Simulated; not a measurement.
# ScC (Fm-3m): phonons and vibrational spectra, part 2 of 2

Aim: the vibrations of ScC (Fm-3m), their spectra, and whether the structure is stable.

DFT PBEsol, scalar-relativistic, plane waves, PAW; PAW set soft_1.

So far. Step 3 (Tight relaxation): The forces vanish by symmetry and the pressure is -0.001 GPa, within the tolerances set. The cell now holds 12.43 Å³/atom. The relaxed cell has a = 4.633 Å (conventional setting).

**4. Zone-centre response**

The zone centre comes first: it holds the modes that light can see, as far as symmetry allows. No field response is asked, since the mesh shows no gap.

File input.yaml:

```yaml
crystal:
  lattice:
    - [0.0, 2.3165593159, 2.3165593159]
    - [2.3165593159, 0.0, 2.3165593159]
    - [2.3165593159, 2.3165593159, 0.0]
  atoms:
    - { symbol: Sc, position: [0.0, 0.0, 0.0] }
    - { symbol: C, position: [0.5, 0.5, 0.5] }
kpoints:
  mp_grid: { grid: [16, 16, 16] }
hamiltonian:
  xc: pbesol
  pseudopotentials: { kind: paw, paw: { folder: soft_1 }, xc_functional: pbe }
scf:
  occupations: { method: methfessel_paxton, width: 0.2 }
output:
  eigenvalues: true
phonons:
  method: dfpt
```

Started as:

```console
dft run input.yaml --threads 4 --pin off --max-ram 10240MiB --backend cpu --events-out ev --progress --plain --runs-dir out
```

Numbers of over 12 decimals in the logs are rounded to 6 here.

Output:

```text
[...]
Crystal: 2 atoms, lattice volume = 24.863 Å³
Basis set: ecut = 420 eV, 531 PW (Γ), exchange–correlation on 48×48×48 points (8 copies of the dense FFT grid, shifted against one another)
Bands: 12, of which v1, the nominal top of the filled ones, is band 8 counted from 1 (7 counted from 0)
Symmetry: 48 space group operations
k-points: 349 of 4096 (irreducible under 8 space group operations, time reversal used)
[...]
SCF iter   1: F=—  HF=-2358.641757 eV  |F-HF|=—  |Δ(HF+E_count)|=         —  Δρ=5.14e-2  dr2=9.29e-1  ethr=3.10e-3  ⟨swp⟩=3.8  Hψ=18164  notcnv=0
[...]
SCF iter   8: F=-2358.450032 eV  HF=-2358.450032 eV  |F-HF|=4.55e-13  |Δ(HF+E_count)|=  3.64e-12  S|Δr|=    0.00e0  Δρ=1.91e-8  dr2=7.98e-14  ethr=1.00e-12  ⟨swp⟩=4.7  Hψ=13584  notcnv=0
SCF 1 converged in 8 iterations: F = -2358.450032 eV  dr2 = 7.98e-14
[...]
DFPT response loops at Γ: preconditioner auto → Kerker (q_TF=auto, 2.508 Å⁻¹) (partly filled bands, converged f_vac=0.000); β = 1.00, the filter's whole step (`scf.mixing.beta` (0.50) is not read by the response loops under this deck's `scf.mixing.preconditioner`; to damp them name `kerker` or `kerker_dos`, under which they read `scf.mixing.beta`, and type it under 1.00, their step now; both keys bind the ground state too); Broyden in place of MSR1
SCF converged after 8 iterations
[...]
Free energy (F): -2358.450032 eV
[...]
Internal energy: -2358.451448 eV  (E = F + TS)
E sigma→0 (E₀):  -2358.450386 eV
Entropy (-TS):   0.001416 eV (0.708 meV/atom)
Fermi energy:    10.568247 eV
[...]
--- Band table (eV; the first three rows and the last of 349) ---
  k-point 0: bands = [... 4 lower, 0.2338, 12.7825, 12.7825, 12.7825, 13.6860, 13.6860, 13.6860, 14.8382]
  k-point 1: bands = [... 4 lower, 0.3094, 12.2960, 12.4296, 12.4296, 13.8136, 13.8136, 13.9730, 15.1911]
  k-point 2: bands = [... 4 lower, 0.5304, 11.4034, 11.7935, 11.7935, 14.0486, 14.0486, 14.3407, 15.9645]
  k-point 348: bands = [... 4 lower, 2.4818, 9.2032, 9.2032, 9.5371, 15.2443, 15.2443, 16.6899, 17.6644]
--- Phonons (Γ-DFPT): 2 representative perturbations + reference, on 349 of 4096 k-points (Σ response iterations 7) ---
  k mesh reduced under 8 symmetry operations, with k and −k counted as one. Each operation leaves every solved perturbation unchanged. A smaller set is not used because it would not reduce the number of displacements times k-points to solve
  ASR residual: 8.841e-6 → 0.000e0 eV/Å²; symmetrization residual: 1.854e-7 eV/Å²
  ASR residual per site (eV/Å²): 3.35e-6 8.84e-6
  Γ frequencies (cm⁻¹): 0.00 0.00 0.00 445.68 445.68 445.68
  non-analytic LO–TO correction: not included (Born effective charges unavailable; polar crystals: no LO–TO splitting at Γ)
```

Elapsed: 7.6 s, on 4 threads of Arm Neoverse V1, shared host; peak memory 0.59 GiB.

This step gave:

- sum-rule residual before enforcement: 8.84e-6 eV/Å²
- point group: m-3m
- highest optical mode at the zone centre (no LO-TO term): 445.7 cm⁻¹
- lowest optical zone-centre mode: 445.7 cm⁻¹

Patterns of degenerate modes are one choice out of their space. The modes at Γ (shares of kinetic energy by element, %):

```
mode  frequency (cm⁻¹)  symmetry  Sc %  C %
   1               0.0  acoustic    79   21
   2               0.0  acoustic    79   21
   3               0.0  acoustic    79   21
   4             445.7       T1u    21   79
   5             445.7       T1u    21   79
   6             445.7       T1u    21   79
```

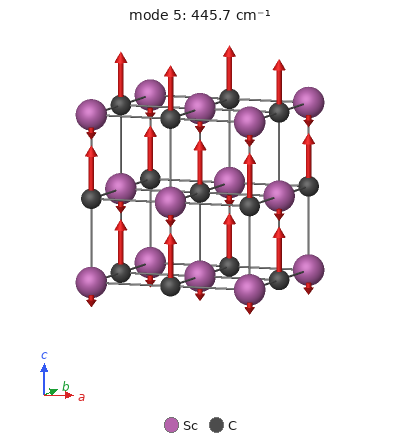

Displacement patterns of mode 5 at Γ; arrows are exaggerated. Some periodic images of atoms are drawn too.

Before it was imposed, the acoustic sum rule was missed by 8.8e-6 eV/Å². Small misses are needed for a sound result but don't prove that mesh and cutoff are converged. The lowest optical mode is real, 446 cm⁻¹.

**5. The dispersion**

Stability and thermal properties need the whole zone. Linear response on a 4×4×4 q mesh gives force constants as far as a supercell of that size would.

Changes to input.yaml since step 4:

```diff
@@ -19 +19,8 @@
   method: dfpt
+  qmesh: [4, 4, 4]
+  temperatures: { t_max: 1000, t_step: 50 }
+  qpath:
+    path:
+      - [[0.0, 0.0, 0.0], [0.5, 0.0, 0.5], [0.625, 0.25, 0.625]]
+      - [[0.375, 0.375, 0.75], [0.0, 0.0, 0.0], [0.5, 0.5, 0.5], [0.5, 0.25, 0.75], [0.5, 0.0, 0.5]]
+    npoints: 10
```

Output:

```text
[...]
Crystal: 2 atoms, lattice volume = 24.863 Å³
Basis set: ecut = 420 eV, 531 PW (Γ), exchange–correlation on 48×48×48 points (8 copies of the dense FFT grid, shifted against one another)
Bands: 12, of which v1, the nominal top of the filled ones, is band 8 counted from 1 (7 counted from 0)
Symmetry: 48 space group operations
k-points: 145 of 4096
[...]
SCF iter   1: F=—  HF=-2358.641723 eV  |F-HF|=—  |Δ(HF+E_count)|=         —  Δρ=5.14e-2  dr2=9.29e-1  ethr=3.10e-3  ⟨swp⟩=3.8  Hψ=7546  notcnv=0
[...]
SCF iter   8: F=-2358.450032 eV  HF=-2358.450032 eV  |F-HF|=4.55e-13  |Δ(HF+E_count)|=  4.55e-12  S|Δr|=    0.00e0  Δρ=2.24e-8  dr2=1.36e-13  ethr=1.00e-12  ⟨swp⟩=4.8  Hψ=5692  notcnv=0
SCF 1 converged in 8 iterations: F = -2358.450032 eV  dr2 = 1.36e-13
[...]
phonons: the bands overlap, so this run is a metal and interpolates without the dipole-dipole term. If the crystal is really an insulator or semiconductor, its LO-TO splitting is missing
NSCF: frozen V_eff on 145 k-points
[...]
DFPT response loops at q = (0, 0, 0) (fractional): preconditioner auto → Kerker (q_TF=auto, 2.508 Å⁻¹) (partly filled bands, converged f_vac=0.000); β = 1.00, the filter's whole step (`scf.mixing.beta` (0.50) is not read by the response loops under this deck's `scf.mixing.preconditioner`; to damp them name `kerker` or `kerker_dos`, under which they read `scf.mixing.beta`, and type it under 1.00, their step now; both keys bind the ground state too); Broyden in place of MSR1
[...]
SCF converged after 8 iterations
[...]
Free energy (F): -2358.450032 eV
[...]
Internal energy: -2358.451448 eV  (E = F + TS)
E sigma→0 (E₀):  -2358.450386 eV
Entropy (-TS):   0.001416 eV (0.708 meV/atom)
Fermi energy:    10.568247 eV
[...]
--- Band table (eV; the first three rows and the last of 145) ---
  k-point 0: bands = [... 4 lower, 0.2338, 12.7825, 12.7825, 12.7825, 13.6860, 13.6860, 13.6860, 14.8382]
  k-point 1: bands = [... 4 lower, 0.3094, 12.2960, 12.4296, 12.4296, 13.8136, 13.8136, 13.9730, 15.1911]
  k-point 2: bands = [... 4 lower, 0.5304, 11.4034, 11.7935, 11.7935, 14.0486, 14.0486, 14.3407, 15.9645]
  k-point 144: bands = [... 4 lower, 2.4818, 9.2032, 9.2032, 9.5371, 15.2443, 15.2443, 16.6899, 17.6644]
--- Phonons (Γ-DFPT): 2 representative perturbations + reference (Σ response iterations 7) ---
  ASR residual: 1.469e-5 → 0.000e0 eV/Å²; symmetrization residual: 1.377e-7 eV/Å²
  ASR residual per site (eV/Å²): 2.99e-6 1.47e-5
  Γ frequencies (cm⁻¹): 0.00 0.00 0.00 445.68 445.68 445.68
--- Phonons (arbitrary-q DFPT): 8 irreducible q on the 4×4×4 mesh ---
  q = [0.0000, 0.0000, 0.0000] (star 1, of the zone-centre solve; hermiticity 3.98e-8, symmetrization 3.97e-13): -0.00 -0.00 0.00 445.68 445.68 445.68
  q = [0.0000, 0.0000, 0.2500] (star 8, 2 solved perturbations on 2176 of 4096 k-point pairs; hermiticity 7.08e-8, symmetrization 2.81e-13): 158.61 158.61 235.02 392.17 392.17 456.50
[...]
q = [0.0000, 0.2500, 0.2500] (star 6, 4 solved perturbations in 3616 linear systems a pass and spin channel, the states on 1160 of 4096 k-point pairs; hermiticity 1.38e-7, symmetrization 7.28e-14): 145.46 145.46 270.42 413.07 435.78 435.78
[...]
sum rule: each row above includes the acoustic sum rule's correction from the zone centre's row sums; it moved no ω² by more than (0.58 cm⁻¹)²
  mesh force constants: q→R imaginary residual 2.90e-18; ASR residual 1.469e-5 → 0.000e0 eV/Å²; symmetrization residual 1.421e-14 eV/Å²
  interpolated dispersion: 62 rows × 6 modes
  density of states and harmonic sums: on the 24×24×24 q-mesh, interpolated from the force constants of a 4×4×4 supercell (no non-analytic term)
  largest difference from the sums on the solved wave vectors: F 1.12e-2 eV, S 1.52e-5 and C_V 4.04e-6 eV/K
  zero-point energy: 0.122199 eV/cell   skipped modes (ω ≤ 0): 3   left out of the sums: 3.62e-5 of the cell's modes: C_V's classical limit lies that fraction below 3 k_B per atom; for a crystal, a wire or a layer, F and S can be off by more, and a phonons.interpolated_qmesh denser along its periods is the remedy for the sampling
```

Run time: 4.2 min. Hardware: 4 threads; peak memory 3 GiB.

Numbers from this step:

| Item | Value |
| --- | --- |
| sum-rule residual before enforcement | 1.47e-5 eV/Å² |
| lowest frequency on the path | 0 cm⁻¹ |
| highest frequency on the path or at a solved wavevector | 490.9 cm⁻¹ |
| mean frequency | 328.5 cm⁻¹ |
| Debye temperature (second moment) | 638 K |
| logarithmic mean frequency | 310.2 cm⁻¹ |
| lowest mode on the q mesh (acoustic modes at Γ apart) | 145.5 cm⁻¹ |
| zero-point energy per atom | 61.1 meV |
| heat capacity at 300 K | 20.16 J/(mol atoms K) |
| vibrational entropy at 300 K | 17.64 J/(mol atoms K) |

Frequencies (cm⁻¹) solved at each irreducible wavevector; negative means imaginary. Frequencies by wavevector, by row:

```
q in reciprocal lattice units  star  mode 1  mode 2  mode 3  mode 4  mode 5  mode 6
                        0 0 0     1       0       0       0   445.7   445.7   445.7
                     0 0 0.25     8   158.6   158.6     235   392.2   392.2   456.5
                     0 0 -0.5     4   241.7   241.7   291.4     375     375   490.9
                  0 0.25 0.25     6   145.5   145.5   270.4   413.1   435.8   435.8
                  0 0.25 -0.5    24   227.1   255.8     308   385.6   398.5   474.3
                 0 0.25 -0.25    12   224.9   243.3   279.3   334.7   431.3   453.4
                  0 -0.5 -0.5     3   219.3   219.3   339.7   426.8   426.8   481.3
              0.25 -0.5 -0.25     6   241.7   281.9   281.9   329.8   441.1   441.1
```

Interpolated from a 4×4×4 q mesh. The phonon branches at the labelled points (cm⁻¹):

```
    point  branch 1  branch 2  branch 3  branch 4  branch 5  branch 6
        Γ         0         0         0       446       446       446
        X       219       219       340       427       427       481
        U       229       265       313       390       399       464
jump to K       229       265       313       390       399       464
        Γ         0         0         0       446       446       446
        L       242       242       291       375       375       491
        W       242       282       282       330       441       441
        X       219       219       340       427       427       481
```

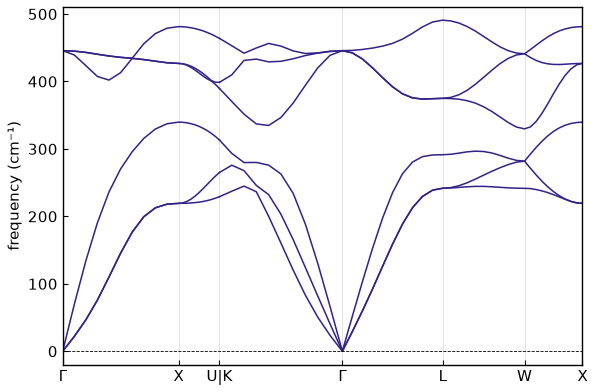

Phonon branches along the path.

The phonon density of states has structure finer than the step of the table below, so its rows give means over 20 cm⁻¹, whole bins alone (the curve runs from 2.5 to 492 cm⁻¹). Peaks (cm⁻¹: height): 242.5: 0.0559, 292.5: 0.0335, 367.5: 0.0229, 427.5: 0.0432, 472.5: 0.0333.

Tetrahedra on a 24×24×24 mesh, mean over bins of 5 cm-1. Interpolated from a 4×4×4 q mesh. Phonon density of states against wavenumber; means over each step:

```
wavenumber (cm⁻¹)  phonon density of states (1/cm⁻¹/cell)
               20                                  1.2e-4
               40                                  4.4e-4
               60                                  8.7e-4
               80                                 0.00136
              100                                 0.00192
              120                                 0.00258
              140                                 0.00342
              160                                 0.00456
              180                                 0.00627
              200                                 0.00947
              220                                  0.0208
              240                                  0.0359
              260                                  0.0171
              280                                  0.0161
              300                                  0.0206
              320                                 0.00698
              340                                 0.00880
              360                                  0.0197
              380                                  0.0163
              400                                  0.0180
              420                                  0.0292
              440                                  0.0173
              460                                  0.0274
              480                                  0.0145
```

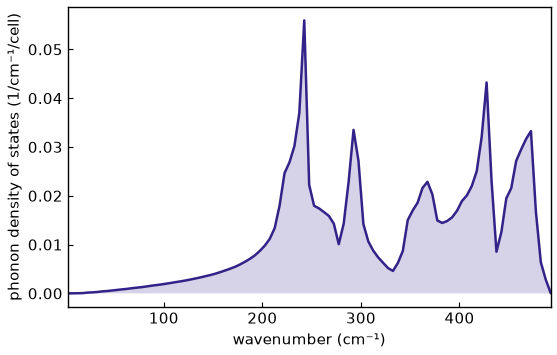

Phonon density of states against wavenumber.

The partial phonon density of states has structure finer than the step of the table below, so its rows give means over 25 cm⁻¹, whole bins alone (the curve runs from -10 to 515 cm⁻¹). Peaks (cm⁻¹: height): C 363.1: 0.0193, 425.8: 0.0294, 468.8: 0.0301; Sc 240.9: 0.0402, 293.8: 0.0277, 425.8: 0.00635.

Phonopy on the run's constants, 21x21x21 mesh, Gaussian sigma 3.7 cm-1. Interpolated from a 4×4×4 q mesh. The partial phonon density of states by wavenumber; means over each step; values in 1/cm⁻¹/cell:

```
wavenumber (cm⁻¹)        C       Sc
               25   4.0e-5   1.5e-4
               50   1.5e-4   5.2e-4
               75   2.7e-4   9.5e-4
              100   4.4e-4  0.00154
              125   6.2e-4  0.00221
              150   8.2e-4  0.00310
              175  0.00111  0.00467
              200  0.00160  0.00798
              225  0.00333   0.0219
              250  0.00186   0.0257
              275   9.6e-4   0.0145
              300  0.00128   0.0183
              325  0.00111  0.00548
              350   0.0132  0.00145
              375   0.0160  0.00191
              400   0.0156  0.00250
              425   0.0225  0.00471
              450   0.0185  0.00189
              475   0.0201   5.1e-4
              500   5.1e-4   1.8e-6
```

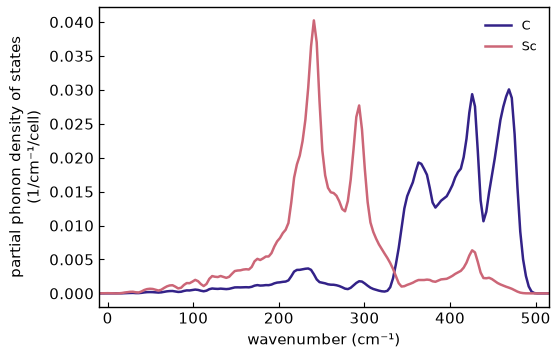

Partial phonon density of states, plotted against wavenumber.

Second derivatives of the energy by pair, one row for each kind of neighbour of each atom listed. Each entry sums the pair over the periodic images of the supercell that the q mesh stands for, and in a polar crystal it holds the long-range dipole part too. Force constants by pair, by row:

```
atom  neighbour  distance (Å)  third of the trace (eV/Å²)  along the pair's line (eV/Å²)
 Sc1     itself             0                       12.11                              –
 Sc1          C         2.317                      -1.042                         -2.115
 Sc1         Sc         3.276                     -0.4388                         -1.253
 Sc1          C         4.012                      0.0053                         0.0926
 Sc1         Sc         4.633                      0.1186                         0.3161
 Sc1          C          5.18                     -0.0413                        -0.1117
 Sc1         Sc         5.674                     -0.0202                        -0.0978
 Sc1         Sc         6.552                      0.0135                         0.0623
 Sc1          C          6.95                      0.0143                         0.0369
  C2     itself             0                       7.193                              –
  C2         Sc         2.317                      -1.042                         -2.115
  C2          C         3.276                     -0.0671                        -0.6696
  C2         Sc         4.012                      0.0053                         0.0926
  C2          C         4.633                     -0.0043                         0.1134
  C2         Sc          5.18                     -0.0413                        -0.1117
  C2          C         5.674                     -0.0206                        -0.0818
  C2          C         6.552                      0.0856                         0.2561
  C2         Sc          6.95                      0.0143                         0.0369
```

Harmonic thermodynamic functions per atom, from the density of states. Interpolated from a 4×4×4 q mesh. Thermodynamic functions, by row:

```
T (K)  F_vib (meV/atom)  S (J/mol-atom/K)  C_V (J/mol-atom/K)
    0              61.1                 0                   0
   50             61.05             0.344               1.056
  100              60.4              2.54               6.361
  200             53.89             10.26               15.93
  300             39.33             17.64               20.16
  400             17.79             23.73               22.06
  500             -9.49             28.77               23.03
  600            -41.57             33.02               23.59
  700            -77.73             36.68               23.94
  800            -117.5              39.9               24.17
  900            -160.3             42.75               24.33
 1000              -206             45.32               24.44
```

Harmonic mean-square displacement, third of the trace. Interpolated from a 4×4×4 q mesh. Mean square displacements, by row:

```
T (K)  Sc1 U_eq (Å²)  C2 U_eq (Å²)
    0         0.0016       0.00383
  100        0.00193       0.00415
  300        0.00388       0.00653
  600        0.00732       0.01149
```

Symmetry leaves 8 wavevectors to solve. The lowest mode among them, the acoustic zeros apart, lies at q = (0, 0.25, 0.25) and is real, 145 cm⁻¹.

**6. Another isotope**

An isotope changes the mass and not the force constants, so no new electronic calculation is needed; the shifts show which modes move this element.

The same force constants with the mass of C changed from 12.011 to 13.003 u (phonopy, no LO-TO term). Both lists are sorted by frequency; levels can cross, so a row need not hold one and the same mode. Modes under 3 cm⁻¹ are left out. Isotope shifts, by row:

```
          q  rank  natural mass (cm⁻¹)  changed mass (cm⁻¹)
      0 0 0     4                445.7                432.1
      0 0 0     5                445.7                432.1
      0 0 0     6                445.7                432.1
   0 0 0.25     1                158.6                157.3
   0 0 0.25     2                158.6                157.3
   0 0 0.25     3                  235                233.7
   0 0 0.25     4                392.2                  380
   0 0 0.25     5                392.2                  380
   0 0 0.25     6                456.5                441.3
   0 0 -0.5     1                241.7                241.7
   0 0 -0.5     2                241.7                241.7
   0 0 -0.5     3                291.4                291.4
   0 0 -0.5     4                  375                360.4
   0 0 -0.5     5                  375                360.4
   0 0 -0.5     6                490.9                471.8
0 0.25 0.25     1                145.5                144.2
0 0.25 0.25     2                145.5                144.2
0 0.25 0.25     3                270.4                270.1
0 0.25 0.25     4                413.1                397.5
0 0.25 0.25     5                435.8                422.4
0 0.25 0.25     6                435.8                422.4
```

A mode of this element alone would shift by -3.89 %. The highest zone-centre frequency without the field goes from 445.7 to 432.1 cm⁻¹ (-3.1 %). The product of the frequency ratios over all optical modes at Γ is 0.911; the product rule, (m/m′)^(3k/2) (M′/M)^(3/2) with k = 1 such atoms and M the mass of the cell, gives 0.911.

**7. What came out**

```json
{"space group after relaxation (within 0.01 Å)": "Fm-3m", "volume per atom": "12.4 Å³", "electronic character": "no gap on this mesh", "highest optical mode at the zone centre (no LO-TO term)": "446 cm⁻¹", "lowest optical zone-centre mode": "446 cm⁻¹", "lowest mode on the q mesh (acoustic modes at Γ apart)": "145 cm⁻¹", "highest frequency on the path or at a solved wavevector": "491 cm⁻¹", "zero-point energy per atom": "61.1 meV", "heat capacity at 300 K": "20.2 J/(mol atoms K)", "vibrational entropy at 300 K": "17.6 J/(mol atoms K)", "Debye temperature (second moment)": "638 K", "imaginary modes on the 4×4×4 q mesh": "none"}
```

What this shows: The structure is a minimum as far as tested: no mode is imaginary at the 8 irreducible wavevectors of the 4×4×4 mesh, and the softest away from the acoustic zeros lies at 145 cm⁻¹. The optical modes at Γ form one degenerate level at 446 cm⁻¹. The highest mode in this list at Γ, 445.7 cm⁻¹, is mostly motion of C (79 % of the kinetic energy). With no gap, or one that is small against the smearing, the frequencies hang on the k mesh and the smearing, most of all near Kohn anomalies. The phonon runs are without spin polarisation, although the cell has an odd electron count. The PAW files were made for PBE and serve the other functionals too. These are harmonic frequencies at zero temperature: anharmonic shifts, linewidths and thermal expansion are left out.

[Logs are printed without paths, hosts, clocks, repeated set-up lines and the standing remarks that a program may print on its own settings, such as how far it seeks lower states.]

[Hosts, paths, dates, database ids (printed as entryN), source tags and the programs' standing remarks are cut or masked in the printed files.]
